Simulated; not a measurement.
# MoTe₂: electron bands

Two layers of MoTe₂, with a = 3.501 Å in the plane. The plot shows bands computed with PBE and spin–orbit coupling (a plane-wave cutoff of 420 eV and 12 × 12 × 1 k-points). Dots are the computed points. Zero is the top of the valence band.

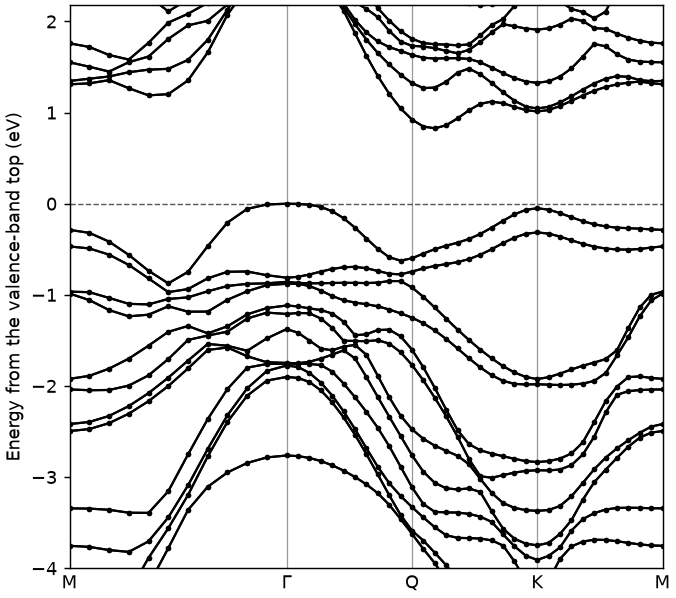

On the lines shown, the highest filled state is at Γ, the lowest empty one between Q and K (about 18 % of the way from Q). The gap between them is 0.83 eV and indirect; the smallest vertical gap is 1.06 eV, at K. PBE as a rule gives too small a gap, so the measured one is probably larger.

Cost of the run (SCF, fields at the nuclei and bands, PBE+D3(BJ), spin-orbit, Te2Mo, 6 atoms, k-mesh 12×12×1, cutoff 420 eV): 3.3 min of wall time on 4 threads of AMD EPYC 7R43 (Zen 3), shared host.
